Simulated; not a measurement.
**WO2 (model structure): second-harmonic generation and kin**

Aim: the second-order susceptibility of WO2 (model structure), which has no centre of inversion. The structure is a model built here, which may or may not match a known phase.

Program: an electronic-structure code. Level of theory: DFT, PBE, plane-wave PAW, default files, scalar-relativistic, independent-particle optical response without local fields. Results are calculated unless marked as measured.

## Step 1: The starting structure

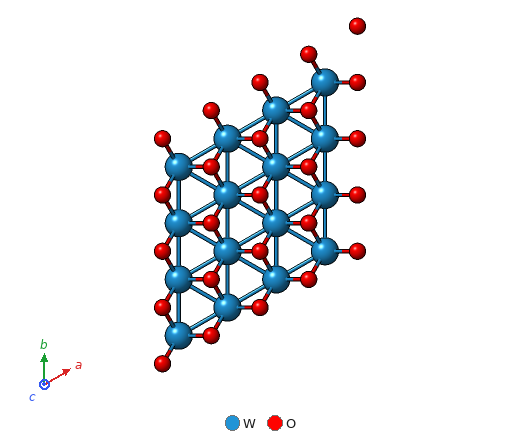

The cell as given, from above (tungsten blue, oxygen red). 4×4×1 cells are drawn. Bonds to atoms that aren't drawn are left out. Some periodic images of atoms are drawn too.

The cell holds 3 atoms: 1 W and 2 O. Its edges and angles: a = 2.562 Å, b = 2.562 Å, c = 28.879 Å, α = 90.0°, β = 90.0°, γ = 60.0°. All S replaced by O in a single layer of WS2. Vacuum lies along c. The height across the vacuum is the one that the program set for its solve, not the one typed.

Structure file:

```cif
data_structure
_symmetry_space_group_name_H-M 'P 1'
_symmetry_Int_Tables_number 1
_cell_length_a 2.5621
_cell_length_b 2.5621
_cell_length_c 28.8793
_cell_angle_alpha 90.000
_cell_angle_beta 90.000
_cell_angle_gamma 60.000
_cell_volume 164.17
loop_
_atom_site_label
_atom_site_type_symbol
_atom_site_fract_x
_atom_site_fract_y
_atom_site_fract_z
_atom_site_occupancy
W1 W 0.33333 0.33333 0.33068 1
O2 O 0.00000 0.00000 0.37518 1
O3 O 0.00000 0.00000 0.28724 1
```

## Step 2: Relaxation

Spectra hang on bond lengths, so the cell is first brought to its minimum.

This step: DFT, PBE, plane-wave PAW, default files, scalar-relativistic, relaxation.

The input, input.yaml:

```yaml
crystal:
  lattice:
    - [2.56205484, 0.0, 0.0]
    - [1.28102742, 2.21880458, 0.0]
    - [0.0, 0.0, 19.130357]
  atoms:
    - { symbol: W, position: [0.33333333, 0.33333333, 0.49920279] }
    - { symbol: O, position: [0.0, 0.0, 0.56637692] }
    - { symbol: O, position: [0.0, 0.0, 0.43362308] }
  periodic: [true, true, false]
kpoints:
  mp_grid: { grid: [12, 12, 1] }
scf:
  occupations: { method: fermi_dirac, width: 0.05 }
hamiltonian:
  xc: pbe
  pseudopotentials: { kind: paw }
output:
  forces: true
  stress: true
relax:
  f_tol: 0.02
  max_steps: 50
  cell: {}
```

The run is started by

```console
> dft run input.yaml --threads 4 --pin off --max-ram 8192MiB --backend cpu --events-out ev --progress --plain --runs-dir out
```

Numbers of over 12 decimals in the logs are rounded to 6 here.

What it wrote:

```text
[...]
F+E_penalty+E_count = -11520.52034360 eV   max|allowed force component| = 3.853e-3 eV/Å   (the final SCF, on the basis selected at the relaxed cell)
  cell:  # Å, volume = 200.8804 Å³
    - [2.834069, 0, 0]
    - [1.417035, 2.454376, 0]
    - [0, 0, 28.879257]
  atoms:
    - { symbol: W, position: [0.333333, 0.333333, 0.331037] }
    - { symbol: O, position: [1.2335811476632922e-17, 1.2335811476632917e-17, 0.373828] }
    - { symbol: O, position: [1.2335811476632922e-17, 1.2335811476632917e-17, 0.288245] }
[key lines of the parts left out:]
SCF converged after 9 iterations
Free energy (F): -11520.520344 eV
Fermi energy:    -5.650865 eV
P = ½ c Tr σ = 0.0334 N/m
```

Wall time 12 s (4 threads of Intel Xeon Platinum 8375C at 2.90GHz (Ice Lake), shared host); peak memory 0.52 GiB; 44 s of CPU time.

With the open boundary the program solves in a cell lengthened to 28.9 Å along the normal; volumes below are of that cell.

Relaxation path:

```
step  energy less that of the first step (eV)  largest force component (eV/Å)  volume (Å³)
   1                                   0.0000                          2.5777       164.17
   2                                  -1.3692                          0.6047       180.68
   3                                  -1.7374                          0.2018       194.12
   4                                  -1.7555                          0.0575       197.83
   5                                  -1.7555                          0.0111       198.31
  6*                                  -1.8556                          0.0277       198.31
   7                                  -1.8601                          0.0025       200.55
   8                                  -1.8599                          0.0033       200.88
  9*                                  -1.8621                          0.0039       200.88
```

Relaxation steps marked * repeat the geometry before them on a plane-wave basis chosen anew for their cell, so energy and pressure can jump there.

The run keeps the 6 symmetry operations that it works with, so distortions that break them were not tested.

```
cell as run  before  after   change
      a (Å)   2.562  2.834  +10.6 %
      b (Å)   2.562  2.834  +10.6 %
```

The atoms that moved most (Å, along periodic axes as changes of fractional coordinates times the final cell, across vacuum about the mean position):

```
atom     dx     dy      dz  length
  O2  0.000  0.000  -0.039   0.039
  O3  0.000  0.000   0.029   0.029
  W1  0.000  0.000   0.010   0.010
```

Final coordinates:

```
W O
1.0
     2.83407    0.00000    0.00000
     1.41703    2.45438    0.00000
     0.00000    0.00000   28.87926
W O
1 2
Direct
  0.33333 0.33333 0.33104
  0.00000 0.00000 0.37383
  0.00000 0.00000 0.28825
```

The relaxation ends with a largest force component of 0.0039 eV/Å.

## Step 3: Ground state and bands

The self-consistent density comes first; it also tells whether there is a gap, which decides the occupations and the need for a Drude term.

This step: DFT, PBE, plane-wave PAW, default files, scalar-relativistic, ground state.

The input, input.yaml:

```yaml
crystal:
  lattice:
    - [2.8340694907, 0.0, 0.0]
    - [1.4170347453, 2.454376175, 0.0]
    - [0.0, 0.0, 28.8792567046]
  atoms:
    - { symbol: W, position: [0.3333333333, 0.3333333333, 0.3310367485] }
    - { symbol: O, position: [0.0, 0.0, 0.373828102] }
    - { symbol: O, position: [0.0, 0.0, 0.2882453559] }
  periodic: [true, true, false]
kpoints:
  mp_grid: { grid: [11, 11, 1] }
  band_path:
    path:
      - [0.0, 0.0, 0.0]
      - [0.0, -0.5, 0.0]
      - [0.33333333, -0.33333333, 0.0]
      - [0.0, 0.0, 0.0]
    npoints: 20
scf:
  occupations: { method: fermi_dirac, width: 0.05 }
  n_extra_bands: 7
hamiltonian:
  xc: pbe
  pseudopotentials: { kind: paw }
output:
  forces: true
  stress: true
  populations: true
  write_bands: true
  write_density: true
  write_potential: true
  elf: true
  volumetric_format: npy
```

What it wrote:

```text
[...]
Crystal: 3 atoms, lattice volume = 200.880 Å³
Basis set: ecut = 420 eV, 3925 PW (Γ), exchange–correlation on 40×40×400 points (8 copies of the dense FFT grid, shifted against one another)
Bands: 20, of which v1, the nominal top of the filled ones, is band 13 counted from 1 (12 counted from 0)
[...]
k-points: 16 of 121 (time reversal used)
[...]
SCF 1 converged in 7 iterations: F = -11520.520182 eV  dr2 = 1.32e-8
[...]
SCF converged after 7 iterations
Free energy (F): -11520.520182 eV
[...]
Fermi energy:    -5.597333 eV
[...]
```

The job ended after 3.6 s (4 threads; peak memory 0.56 GiB).

This step gave:

* free energy: -11520.5202 eV
* Fermi energy: -5.597 eV
* gap by band count: 1.534 eV
* electrons: 26
* symmetry operations: 12
* gap on the path: 1.371 eV
* least direct gap on the path: 1.902 eV

There is a gap, 1.37 eV on the path.

## Step 4: Spectrum

With the density converged, the vertical transitions are summed over the zone.

This step: DFT, PBE, plane-wave PAW, default files, scalar-relativistic, independent-particle optical response without local fields.

input.yaml, the sections that differ from step 3:

```yaml
kpoints:
  mp_grid: { grid: [11, 11, 1] }
scf:
  occupations: { method: fixed }
output:
  optics:
    e_range: [0, 10]
    de: 0.05
    sigma: 0.1
    nscf_kmesh: { grid: [21, 21, 1] }
    bands: { spectra_wanted_up_to: 10 }
# crystal, hamiltonian: as in step 3
```

What it wrote:

```text
[...]
Crystal: 3 atoms, lattice volume = 200.880 Å³
Basis set: ecut = 420 eV, 3925 PW (Γ)
Bands: 17, of which v1, the nominal top of the filled ones, is band 13 counted from 1 (12 counted from 0)
Symmetry: 12 space group operations
[...]
k-points: 16 of 121 (time reversal used)
[...]
SCF iter   1: F=—  HF=-11520.527724 eV  |F-HF|=—  |Δ(HF+E_count)|=         —  Δρ=5.20e-3  dr2=7.71e-2  ethr=1.77e-3  ⟨swp⟩=7.6  Hψ=1984  notcnv=0  defer=26
[...]
SCF iter  10: F=-11520.520213 eV  HF=-11520.520213 eV  |F-HF|=4.18e-11  |Δ(HF+E_count)|=  4.91e-11  Δρ=1.73e-8  dr2=6.16e-13  ethr=1.00e-12  ⟨swp⟩=10.9  Hψ=1696  notcnv=0
SCF 1 converged in 10 iterations: F = -11520.520213 eV  dr2 = 6.16e-13
[...]
NSCF: frozen V_eff on 48 k-points
[...]
output.optics: what the bands over the 29 summed would add to eps1, eps2 and the energy-loss function is held between a lower and an upper bound (11 Lanczos steps). eps1, eps2 and their loss function (loss_summed_bands) are given on every row as the summed bands alone make them. Along an axis, on a row where the two bounds hold the loss function to about 1 % of the greater of itself and 0.5 % of |1/eps|, its cell (loss_completed) is given, with the completed eps1 and eps2 that it is formed of (a cell that is left empty reads nan in the table and null in the record). The two bounds hold it so along every axis on all 201 rows up to 10.000 eV. [rest of the remark cut]
SCF converged after 10 iterations
Free energy (F): -11520.520213 eV
[...]
Internal energy: -11520.520213 eV  (E = F + TS)
E sigma→0 (E₀):  -11520.520213 eV
Fermi energy:    -6.319960 eV
[...]
--- Band table (eV; the first three rows and the last of 16) ---
  k-point 0: bands = [... 9 lower, -10.8182, -10.8182, -9.8487, -6.3200, -4.4178, -4.4178, -3.4671, -3.3910]
  k-point 1: bands = [... 9 lower, -11.1259, -10.9772, -9.6681, -6.6045, -4.3780, -4.2633, -3.5321, -3.1734]
  k-point 2: bands = [... 9 lower, -11.6522, -11.3644, -9.5389, -7.3414, -4.2161, -3.8819, -3.6086, -2.6340]
  k-point 15: bands = [... 9 lower, -11.6629, -10.8863, -10.1381, -7.9754, -4.7858, -1.9940, -1.8384, -1.2777]
```

It took 18 s on 4 threads; peak memory 0.97 GiB.

Reading the cycles: dr2 is the Hartree energy of the density residual (eV), the measure of convergence; HF is the Harris–Foulkes estimate of the energy, which meets the free energy F at convergence.

This step gave:

```
static polarisability along x                         : 4.303 Å
onset (0.5 % absorbance, or the direct gap if higher) : 1.902 eV
strongest absorbance peak                             : 8.915 eV
peak absorbance                                       : 25.15 %
least direct gap on the mesh                          : 1.902 eV
bands summed                                          : 29
spectra valid up to                                   : 12.52 eV
program's estimate of the k-sum error in Im epsilon   : 0.08 %
electrons in the f-sum                                : 14.07
```

The absorbance of the free sheet, E ∥ x or y has structure finer than the step of the table below, so its rows give means over 0.5 eV, whole bins alone (the curve runs from 0 to 10 eV). Peaks (eV: height): 4.70: 22.2, 5.15: 10.9, 5.95: 11.6, 7.70: 19.9, 8.90: 25.1.

Absorbance of the free sheet, E ∥ x or y against photon energy; means over each step:

```
photon energy (eV)  absorbance of the free sheet, E ∥ x or y (%)
               1.0                                             0
               1.5                                       0.00500
               2.0                                          3.29
               2.5                                          4.09
               3.0                                          6.67
               3.5                                          9.14
               4.0                                          11.1
               4.5                                          17.4
               5.0                                          10.1
               5.5                                          5.89
               6.0                                          8.72
               6.5                                          4.09
               7.0                                          7.38
               7.5                                          16.5
               8.0                                          16.9
               8.5                                          18.3
               9.0                                          20.6
               9.5                                          13.4
```

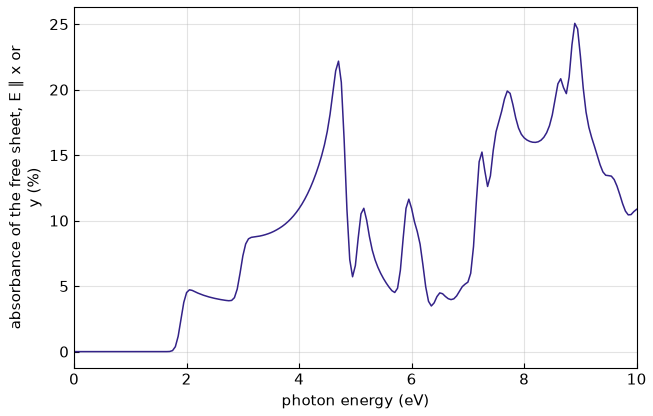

Absorbance of the free sheet, E ∥ x or y against photon energy.

## Step 5: Second-order susceptibility

The static χ(2) follows from first-order wave functions by the 2n+1 theorem, local fields included.

This step: DFT, PBE, plane-wave PAW, default files, scalar-relativistic, static second-order response by perturbation theory.

Changes to input.yaml since step 4:

```diff
@@ -17,8 +17,3 @@
   pseudopotentials: { kind: paw }
-output:
-  optics:
-    e_range: [0, 10]
-    de: 0.05
-    sigma: 0.1
-    nscf_kmesh: { grid: [21, 21, 1] }
-    bands: { spectra_wanted_up_to: 10 }
+dielectric:
+  raman: true
```

What it wrote:

```text
[...]
Crystal: 3 atoms, lattice volume = 200.880 Å³
Basis set: ecut = 420 eV, 3925 PW (Γ), exchange–correlation on 40×40×400 points (8 copies of the dense FFT grid, shifted against one another)
Bands: 17, of which v1, the nominal top of the filled ones, is band 13 counted from 1 (12 counted from 0)
[...]
k-points: 36 of 121 (irreducible under 2 space group operations, time reversal used)
[...]
SCF 1 converged in 10 iterations: F = -11520.520182 eV  dr2 = 7.38e-12
[...]
DFPT response loops at Γ: preconditioner auto → none (the input reference at scf.mixing.eps_inf says where Resta's filter doesn't serve); β = 0.50; Broyden in place of MSR1
[...]
Bands: 14, of which v1, the nominal top of the filled ones, is band 13 counted from 1 (12 counted from 0)
k-points: 171
[...]
SCF 1 converged in 6 iterations: F = -11520.516989 eV  dr2 = 5.17e-11
[...]
SCF converged after 10 iterations
Free energy (F): -11520.520182 eV
[...]
Fermi energy:    -6.320045 eV
[...]
ε∞ (high-frequency dielectric tensor):
[...]
α∞ (the layer's polarisability for a field applied outside it; Å, Gaussian; ε∞ is over the cell's 28.879 Å):
[...]
solved inside a basis spanned on kpoints, on 18×18×2 k-points transformed towards the longest dipole: ε∞ is read to err by 7.7e-3, Z* by 1.6e-2 e (field_mesh: kpoints solves on kpoints); Z* is corrected for what the basis lacks
[...]
```

Elapsed: 3.5 min, on 4 threads; peak memory 2.1 GiB; 14 min of CPU time.

This step gave:

```
largest chi(2) component at low energy : 55.19 nm pm/V
```

Static second-order susceptibility; symmetry ties some of these components together, cell value times cell height. Chi2, by row:

```
component  χ(2) (nm·pm/V)
      xxy           55.19
      yyy          -55.19
```

## Step 6: What came out

* gap on the path: 1.37 eV
* least direct gap on the path: 1.90 eV
* static polarisability along x: 4.30 Å
* onset (0.5 % absorbance, or the direct gap if higher): 1.90 eV
* strongest absorbance peak: 8.91 eV
* peak absorbance: 25.1 %
* largest chi(2) component at low energy (second-order susceptibility): 55.2 nm pm/V

What this shows: The largest component at low energy is 55.2 nm pm/V. In the base spectrum excitons and phonon-assisted transitions are missing, and so are local fields; PBE gaps are as a rule too small, which pulls the onset down and the polarisability up. In the base run ε includes the program's bounded estimate of what the bands above those summed add. Spin-orbit coupling is left out although heavy atoms are present. In the base run the cell is 28.9 Å high, and the in-plane polarisability is (ε − 1) times that height over 4π; a run in another cell uses its own height.

[Logs are printed without paths, hosts, clocks, repeated set-up lines and the standing remarks that a program may print on its own settings, such as how far it seeks lower states.]

[Hosts, paths, dates, database ids (printed as entryN), source tags and the programs' standing remarks are cut or masked in the printed files.]
